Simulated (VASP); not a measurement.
# A vacancy on the In site in a supercell of InSe

Aim: the formation energy and local structure of a vacancy on the In site in InSe. The start is a cell from a database of measured crystal structures.

Calculated with VASP 6.6.1; LDA; plane waves and PAW (In, Se), in the first sound run; inputs show where later runs differ.

The database entry behind the starting cell differs from later determinations by our own check (c about 1.7 % long), so it need not match the best structure at ambient conditions.

## Step 1: The host crystal

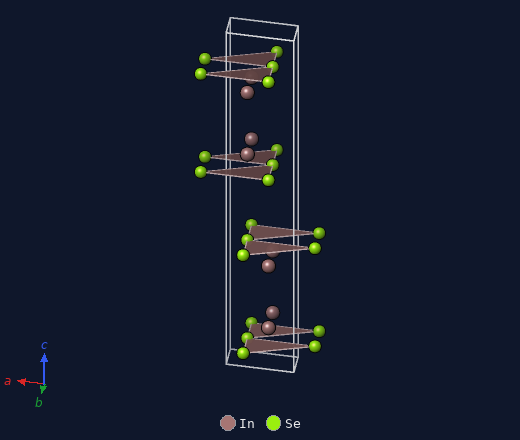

The starting structure, seen from a free direction (indium brown, selenium green). 1×2×1 cells are drawn. Some periodic images of atoms are drawn too.

## Step 2: Relaxing the host crystal

The later steps need the crystal at this functional's own lattice; a raised cutoff keeps the stress reliable while the cell changes.

The input, INCAR:

```
SYSTEM = InSe
PREC = Accurate
ENCUT = 350
EDIFF = 1E-06
NELM = 120
ISMEAR = 0
SIGMA = 0.05
LREAL = .FALSE.
ALGO = Normal
GGA = CA
NBANDS = 26
LORBIT = 11
LWAVE = .FALSE.
LCHARG = .FALSE.
KPAR = 4
LASPH = .TRUE.
IBRION = 2
NSW = 40
ISIF = 3
EDIFFG = -0.02
POTIM = 0.4
```

The input, POSCAR:

```
InSe
1.0
    4.0500000000      0.0000000000      0.0000000000
   -2.0250000000      3.5074028853      0.0000000000
    0.0000000000      0.0000000000     16.9300000000
In Se
4 4
Direct
    0.6666666667      0.3333333333      0.8430000000
    0.3333333333      0.6666666667      0.3430000000
    0.6666666667      0.3333333333      0.6570000000
    0.3333333333      0.6666666667      0.1570000000
    0.6666666667      0.3333333333      0.3980000000
    0.3333333333      0.6666666667      0.8980000000
    0.6666666667      0.3333333333      0.1020000000
    0.3333333333      0.6666666667      0.6020000000
```

The input, KPOINTS:

```
Automatic mesh
0
Gamma
5 5 2
0 0 0
```

PAW data sets: In and Se (LDA family, release 64).

Run with:

```sh
> mpirun -np 4 vasp_std
```

Log:

```text
[banner, memory and clock lines left out]
running    4 mpi-ranks, on    1 nodes
 distrk:  each k-point on    1 cores,    4 groups
 distr:  one band on    1 cores,    1 groups

 POSCAR found type information on POSCAR InSe
 POSCAR found :  2 types and       8 ions
 LDA part: xc-table for (Slater(with rela. corr.)+CA(PZ))
 , standard interpolation
 POSCAR, INCAR and KPOINTS ok, starting setup
 FFT: planning ... GRIDC
 FFT: planning ... GRID_SOFT
 FFT: planning ... GRID
 WAVECAR not read
 entering main loop
       N       E                     dE             d eps       ncg     rms          rms(c)
DAV:   1     0.152526464809E+03    0.15253E+03   -0.10450E+04   520   0.803E+02
DAV:   2    -0.174905802537E+02   -0.17002E+03   -0.16421E+03   690   0.154E+02
DAV:   3    -0.325596713961E+02   -0.15069E+02   -0.14988E+02   666   0.517E+01
DAV:   4    -0.327996085620E+02   -0.23994E+00   -0.23960E+00   664   0.746E+00
DAV:   5    -0.328034540808E+02   -0.38455E-02   -0.38423E-02   684   0.903E-01    0.117E+01
DAV:   6    -0.317961820412E+02    0.10073E+01   -0.12507E+00   580   0.392E+00    0.700E+00
DAV:   7    -0.315202217320E+02    0.27596E+00   -0.84872E-01   622   0.307E+00    0.113E+00
DAV:   8    -0.315010632494E+02    0.19158E-01   -0.98378E-02   636   0.125E+00    0.581E-01
DAV:   9    -0.315009798334E+02    0.83416E-04   -0.10284E-02   608   0.433E-01    0.122E-01
DAV:  10    -0.315007451343E+02    0.23470E-03   -0.75712E-04   660   0.106E-01    0.800E-02
DAV:  11    -0.315007580064E+02   -0.12872E-04   -0.11152E-04   636   0.418E-02    0.141E-02
DAV:  12    -0.315007565281E+02    0.14783E-05   -0.50590E-06   684   0.913E-03    0.482E-03
DAV:  13    -0.315007566062E+02   -0.78156E-07   -0.97110E-07   346   0.423E-03
   1 F= -.31500757E+02 E0= -.31499687E+02  d E =-.315008E+02
 curvature:   0.00 expect dE= 0.000E+00 dE for cont linesearch  0.000E+00
 trial: gam= 0.00000 g(F)=  0.179E+01 g(S)=  0.126E+01 ort = 0.000E+00 (trialstep = 0.100E+01)
 search vector abs. value=  0.305E+01
 bond charge predicted
       N       E                     dE             d eps       ncg     rms          rms(c)
DAV:   1    -0.334798574234E+02   -0.19791E+01   -0.58096E+01   536   0.311E+01    0.630E+00
DAV:   2    -0.328397075072E+02    0.64015E+00   -0.39345E+00   598   0.885E+00    0.317E+00
DAV:   3    -0.326834712388E+02    0.15624E+00   -0.70553E-01   580   0.295E+00    0.159E+00
DAV:   4    -0.326463584884E+02    0.37113E-01   -0.34757E-02   554   0.895E-01    0.705E-01
DAV:   5    -0.326365673194E+02    0.97912E-02   -0.18318E-02   560   0.526E-01    0.229E-01
DAV:   6    -0.326366916990E+02   -0.12438E-03   -0.10178E-03   562   0.132E-01    0.118E-01
DAV:   7    -0.326366349852E+02    0.56714E-04   -0.15737E-04   628   0.491E-02    0.482E-02
DAV:   8    -0.326366358744E+02   -0.88918E-06   -0.43493E-05   602   0.252E-02    0.114E-02
DAV:   9    -0.326366372931E+02   -0.14188E-05   -0.60085E-06   544   0.103E-02    0.702E-03
DAV:  10    -0.326366369163E+02    0.37687E-06   -0.10534E-06   322   0.417E-03
   2 F= -.32636637E+02 E0= -.32636637E+02  d E =-.113588E+01
[... from here on, the cycles between the ionic steps are left out ...]
   3 F= -.32677776E+02 E0= -.32677776E+02  d E =-.117702E+01
   4 F= -.33036880E+02 E0= -.33036880E+02  d E =-.359104E+00
   5 F= -.33125027E+02 E0= -.33125026E+02  d E =-.447251E+00
   6 F= -.33223653E+02 E0= -.33223188E+02  d E =-.986261E-01
   7 F= -.33239252E+02 E0= -.33239058E+02  d E =-.114225E+00
   8 F= -.33300905E+02 E0= -.33300905E+02  d E =-.616536E-01
   9 F= -.33303386E+02 E0= -.33303386E+02  d E =-.641339E-01
  10 F= -.33303383E+02 E0= -.33303383E+02  d E =-.641310E-01
  11 F= -.33306232E+02 E0= -.33306232E+02  d E =-.284955E-02
  12 F= -.33306782E+02 E0= -.33306782E+02  d E =-.339964E-02
  13 F= -.33308128E+02 E0= -.33308128E+02  d E =-.134588E-02
  14 F= -.33308543E+02 E0= -.33308543E+02  d E =-.176040E-02
  15 F= -.33309350E+02 E0= -.33309350E+02  d E =-.807602E-03
  16 F= -.33311548E+02 E0= -.33311548E+02  d E =-.300472E-02
  17 F= -.33314849E+02 E0= -.33314849E+02  d E =-.630601E-02
  18 F= -.33316764E+02 E0= -.33316763E+02  d E =-.822085E-02
  19 F= -.33316904E+02 E0= -.33316904E+02  d E =-.836119E-02
  20 F= -.33317209E+02 E0= -.33317208E+02  d E =-.304808E-03
 trial-energy change:   -0.000305  1 .order   -0.000317   -0.001354    0.000720
 step:   0.7821(harm=  0.7916)  dis= 0.00127  next Energy=   -33.317337 (dE=-0.433E-03)
 bond charge predicted
       N       E                     dE             d eps       ncg     rms          rms(c)
DAV:   1    -0.333174055887E+02   -0.19684E-03   -0.58854E-03   522   0.323E-01    0.682E-02
DAV:   2    -0.333173573349E+02    0.48254E-04   -0.34311E-04   548   0.863E-02    0.248E-02
DAV:   3    -0.333173429330E+02    0.14402E-04   -0.53977E-05   592   0.271E-02    0.119E-02
DAV:   4    -0.333173394941E+02    0.34389E-05   -0.37113E-06   520   0.931E-03    0.561E-03
DAV:   5    -0.333173386015E+02    0.89264E-06   -0.16729E-06   344   0.533E-03
  21 F= -.33317339E+02 E0= -.33317338E+02  d E =-.434589E-03
 curvature:  -0.42 expect dE=-0.313E-04 dE for cont linesearch -0.172E-10
 trial: gam= 0.06766 g(F)=  0.635E-05 g(S)=  0.679E-04 ort = 0.221E-06 (trialstep = 0.113E+01)
 search vector abs. value=  0.797E-04
 reached required accuracy - stopping structural energy minimisation
```

Run time: 4.3 min. Hardware: 4 MPI ranks of Intel Xeon Platinum 8488C (Sapphire Rapids), shared host; peak memory 0.99 GiB.

Lines that name or quote the potential files are left out of all logs, and their timing lines are given in words.

OUTCAR, selected parts (step 2):

```text
ion  position               nearest neighbor table
   1  0.667  0.333  0.843-   6 2.52   6 2.52   6 2.52   3 3.15
   2  0.333  0.667  0.343-   5 2.52   5 2.52   5 2.52   4 3.15
   3  0.667  0.333  0.657-   8 2.52   8 2.52   8 2.52   1 3.15
   4  0.333  0.667  0.157-   7 2.52   7 2.52   7 2.52   2 3.15
   5  0.667  0.333  0.398-   2 2.52   2 2.52   2 2.52
   6  0.333  0.667  0.898-   1 2.52   1 2.52   1 2.52
   7  0.667  0.333  0.102-   4 2.52   4 2.52   4 2.52
   8  0.333  0.667  0.602-   3 2.52   3 2.52   3 2.52

  LATTYP: Found a hexagonal cell.
 ALAT       =     4.0500000000
 C/A-ratio  =     4.1802469136

 Subroutine GETGRP returns: Found 24 space group operations
 (whereof 12 operations were pure point group operations)

The static configuration has the point symmetry D_3d.
 The point group associated with its full space group is D_6h.

 Found     10 irreducible k-points:

   k-points           NKPTS =     10   k-points in BZ     NKDIM =     10   number of bands    NBANDS=     26

   dimension x,y,z NGX =    28 NGY =   28 NGZ =  108
   dimension x,y,z NGXF=    56 NGYF=   56 NGZF=  216

   ENCUT  =  350.0 eV  25.72 Ry    5.07 a.u.   6.18  6.18 25.83*2*pi/ulx,y,z

   NELECT =      36.0000    total number of electrons

 k-points in reciprocal lattice and weights: Automatic mesh
   0.00000000  0.00000000  0.00000000       0.020
   0.20000000  0.00000000  0.00000000       0.120
   0.40000000 -0.00000000  0.00000000       0.120
   0.20000000  0.20000000  0.00000000       0.120
   0.40000000  0.20000000  0.00000000       0.120
   0.00000000  0.00000000  0.50000000       0.020
   0.20000000  0.00000000  0.50000000       0.120
   0.40000000 -0.00000000  0.50000000       0.120
   0.20000000  0.20000000  0.50000000       0.120
   0.40000000  0.20000000  0.50000000       0.120

 average (electrostatic) potential at core
       1 -39.6764       2 -39.6764       3 -39.6764       4 -39.6764       5 -61.1042
       6 -61.1042       7 -61.1042       8 -61.1042

 E-fermi :   3.3430

 k-point     1 :       0.0000    0.0000    0.0000
  band No.  band energies     occupation
    ...
     14       2.0005      2.00000
     15       2.0005      2.00000
     16       2.0856      2.00000
     17       2.0856      2.00000
     18       3.2086      1.99986
     19       3.4774      0.00014
     20       4.9731      0.00000
     21       5.2358      0.00000
     22       5.2536      0.00000
     23       7.3044      0.00000
    ...

 k-point     2 :       0.2000    0.0000    0.0000
  band No.  band energies     occupation
    ...
     14       1.3960      2.00000
     15       1.5935      2.00000
     16       1.7364      2.00000
     17       2.0705      2.00000
     18       2.8083      2.00000
     19       5.0165      0.00000
     20       5.3467      0.00000
     21       5.4120      0.00000
     22       5.8902      0.00000
     23       6.8520      0.00000
    ...

 k-point     3 :       0.4000   -0.0000    0.0000
  band No.  band energies     occupation
    ...
     14       1.0331      2.00000
     15       1.1920      2.00000
     16       1.2393      2.00000
     17       1.3211      2.00000
     18       1.9579      2.00000
     19       4.2625      0.00000
     20       4.4245      0.00000
     21       5.1249      0.00000
     22       5.2232      0.00000
     23       6.4660      0.00000
    ...

  Total       -0.0136480     -0.0136480     -0.1170369      0.0000000     -0.0000000      0.0000000
  in kB       -0.0966733     -0.0966733     -0.8290101      0.0000000     -0.0000000      0.0000000
  external PRESSURE =      -0.3407855 kB  Pullay stress =       0.0000000 kB

  energy-cutoff  :      350.00
  volume of cell :      226.19
      direct lattice vectors                 reciprocal lattice vectors
     3.986902169  0.000000000  0.000000000     0.250821304  0.144811747 -0.000000000
    -1.993451085  3.452758561 -0.000000000    -0.000000000  0.289623494 -0.000000000
     0.000000000  0.000000000 16.431290872    -0.000000000  0.000000000  0.060859491

 POSITION                                       TOTAL-FORCE (eV/Angst)
 -----------------------------------------------------------------------------------
      1.99345      1.15092     13.69108         0.000000     -0.000000     -0.002979
     -0.00000      2.30184      5.47543        -0.000000     -0.000000     -0.002979
      1.99345      1.15092     10.95586         0.000000      0.000000      0.002979
     -0.00000      2.30184      2.74021        -0.000000      0.000000      0.002979
      1.99345      1.15092      6.75749        -0.000000      0.000000     -0.005682
     -0.00000      2.30184     14.97313         0.000000     -0.000000     -0.005682
      1.99345      1.15092      1.45816         0.000000      0.000000      0.005682
     -0.00000      2.30184      9.67381         0.000000     -0.000000      0.005682
 -----------------------------------------------------------------------------------
    total drift:                               -0.000000      0.000000      0.000000

  FREE ENERGIE OF THE ION-ELECTRON SYSTEM (eV)
  ---------------------------------------------------
  free  energy   TOTEN  =       -33.3173386015 eV

  energy  without entropy=      -33.3173377815  energy(sigma->0) =      -33.31733819

 reached required accuracy - stopping structural energy minimisation

 total charge
# of ion       s       p       d       tot
------------------------------------------
    1        1.235   1.336   0.187   2.758
    2        1.235   1.336   0.187   2.758
    3        1.235   1.336   0.187   2.758
    4        1.235   1.336   0.187   2.758
    5        1.480   2.332   0.021   3.834
    6        1.480   2.332   0.021   3.834
    7        1.480   2.332   0.021   3.834
    8        1.480   2.332   0.021   3.834
--------------------------------------------------
tot         10.860  14.674   0.834  26.367

[... 3 further parts left out ...]
```

CONTCAR:

```
InSe
   1.00000000000000
     3.9869021694918967    0.0000000000000000    0.0000000000000000
    -1.9934510847459483    3.4527585611579727   -0.0000000000000000
     0.0000000000000000    0.0000000000000000   16.4312908721668087
  In              Se
     4     4
Direct
     0.6666666667000030    0.3333333332999970    0.8332319290577407
     0.3333333332999970    0.6666666667000030    0.3332319290577407
     0.6666666667000030    0.3333333332999970    0.6667680709422594
     0.3333333332999970    0.6666666667000030    0.1667680709422593
     0.6666666667000030    0.3333333332999970    0.4112570993909802
     0.3333333332999970    0.6666666667000030    0.9112570993909802
     0.6666666667000030    0.3333333332999970    0.0887429006090198
     0.3333333332999970    0.6666666667000030    0.5887429006090198
```

The gap is read on the k-mesh alone, so it is an upper bound where the band edges lie off the mesh. The data set In keeps the semicore shell frozen, which is cheaper and a little less accurate. The run keeps the 24 symmetry operations of its start, so it cannot find a distortion of lower symmetry.

The steps of the relaxation:

```csv
step,energy less that of the first step (eV),largest force (eV/Å),pressure (GPa),volume (Å³)
1,0.0000,2.8420,4.79,240.49
2,-1.1359,0.5385,-3.98,266.10
3,-1.1770,0.9344,-2.92,261.47
4,-1.5361,0.3751,-1.86,248.41
5,-1.6243,0.3013,-0.65,238.87
6,-1.7229,0.4025,0.56,232.43
7,-1.7385,0.4971,1.31,228.77
8,-1.8001,0.1624,0.13,230.60
9,-1.8026,0.0828,-0.13,231.01
10,-1.8026,0.0761,-0.16,231.05
11,-1.8055,0.0472,-0.14,230.36
12,-1.8060,0.0850,-0.12,229.87
13,-1.8074,0.0634,0.07,228.92
14,-1.8078,0.0833,0.26,227.96
15,-1.8086,0.0806,0.25,227.85
16,-1.8108,0.0722,0.22,227.53
17,-1.8141,0.0547,0.17,226.87
18,-1.8160,0.0627,0.09,225.56
19,-1.8161,0.0514,0.11,225.84
20,-1.8165,0.0236,-0.10,226.39
21,-1.8166,0.0057,-0.03,226.19
```

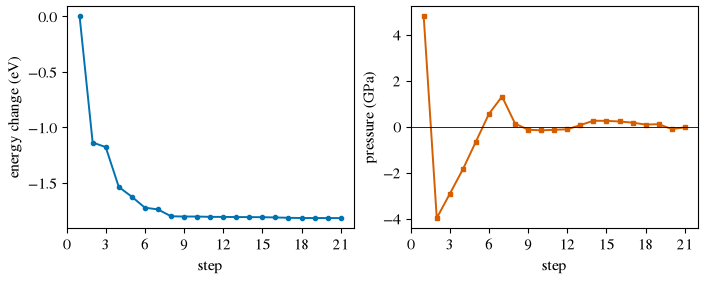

Energy and pressure along the relaxation.

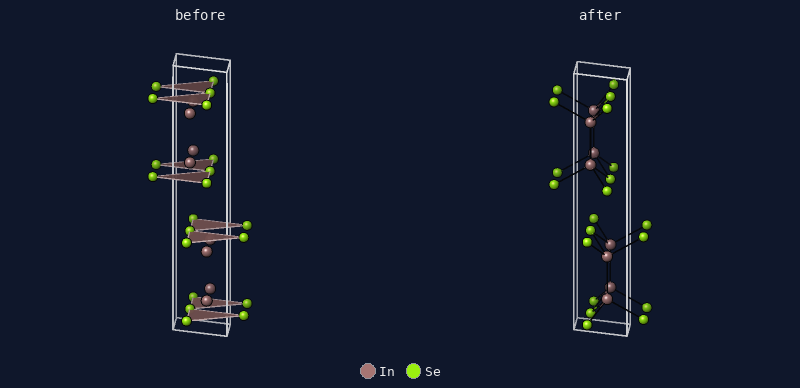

Before and after, at one scale.

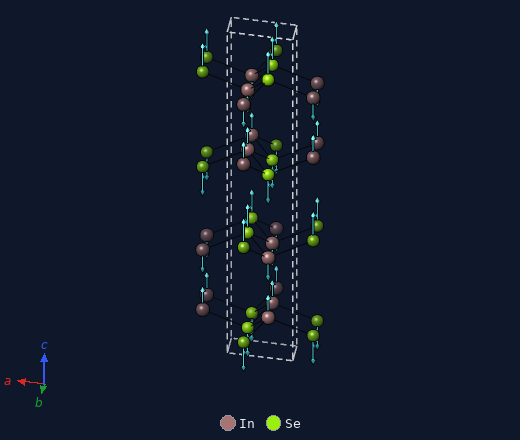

Displacements in the relaxation, exaggerated, measured against the changing cell; the longest in the cell stands for 0.22 Å. 1×2×1 cells are drawn. Some periodic images of atoms are drawn too.

```csv
"conventional cell, symmetrised",before,after,change
a (Å),4.050,3.987,-1.6 %
b (Å),4.050,3.987,-1.6 %
c (Å),16.930,16.431,-2.9 %
volume (Å³/atom),30.06,28.27,-5.9 %
```

The atoms that moved most (Å, as changes of fractional coordinates times the final cell):

```csv
atom,dx,dy,dz,length
Se6,0.000,0.000,0.218,0.218
Se8,0.000,0.000,-0.218,0.218
Se7,0.000,0.000,-0.218,0.218
Se5,0.000,0.000,0.218,0.218
In3,0.000,0.000,0.161,0.161
In1,0.000,0.000,-0.161,0.161
In2,0.000,0.000,-0.161,0.161
In4,0.000,0.000,0.161,0.161
```

Final coordinates:

```
In Se
1.0
     3.98690    0.00000    0.00000
    -1.99345    3.45276    0.00000
     0.00000    0.00000   16.43129
In Se
4 4
Direct
  0.66667 0.33333 0.83323
  0.33333 0.66667 0.33323
  0.66667 0.33333 0.66677
  0.33333 0.66667 0.16677
  0.66667 0.33333 0.41126
  0.33333 0.66667 0.91126
  0.66667 0.33333 0.08874
  0.33333 0.66667 0.58874
```

A gap read on the k-mesh alone can miss the band edges.

Numbers from this step:

```yaml
electronic_cycles: 152
electrons: 36
free_energy_toten: -33.32 eV
fermi_energy: 3.343 eV
metallic: no
gap_on_the_k_mesh: 0.2688 eV
least_direct_gap_on_the_k_mesh: 0.2688 eV
```

The run ended after 21 ionic steps, 1.817 eV below its first step, once forces and stress met EDIFFG = -0.02.

(Continued in part 2 of 5.)

[Lines on the potential files, build, host, timing and source positions are cut from VASP's logs without a mark.]

[Logs are printed without paths, hosts, clocks, repeated set-up lines and the standing remarks that a program may print on its own settings, such as how far it seeks lower states.]

[Hosts, paths, dates, database ids (printed as entryN), source tags and the programs' standing remarks are cut or masked in the printed files.]

[Runs that stopped without an error message from VASP are left out.]

[In band tables of VASP the shares of atoms and orbitals are scaled to a sum of 1 inside the atoms' spheres.]
